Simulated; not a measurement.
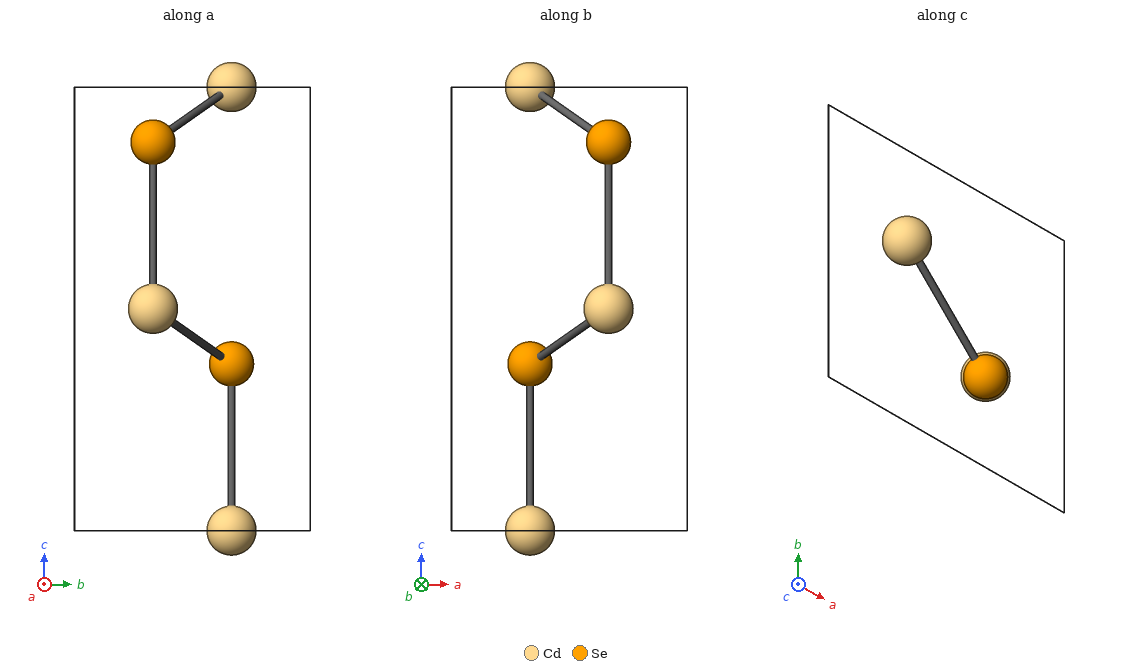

Crystal structure, ball-and-stick style, seen along the a axis, along the b axis and along the c axis. Lines trace the edges of the conventional unit cell.

Pairs joined by sticks: Cd–Se up to 3.25 Å (cut-off distances).

> Formula?

CdSe. The cell holds 2 Cd, 2 Se, counting shared atoms by their share.

> Give the space group.

P6_3mc (No. 186), with Cd on 2b and Se on 2b.

> Which textbook structure type do you recognise?

Wurtzite.

> What is the topology of the bonding, in broad terms?

The bonds build a three-dimensional framework.

It goes back to a structure as deposited in the Crystallography Open Database. The cell was then strained or its atoms displaced on purpose. The atoms were relaxed in a fixed cell with the program, DFT, PBE, plane-wave PAW, scalar-relativistic, frozen cores.

At this level of theory the cell isn't at rest (compressed, at 7 GPa), so its distances can differ from those at equilibrium, the more so the softer the solid.

Timing: the run behind this (4 atoms in its input) took 79 s of wall time on one thread of Intel Xeon at 2.5 GHz (Skylake/Cascade Lake), with a peak memory of 0.61 GiB. The host was shared, so the time is rough. The program was a development build.
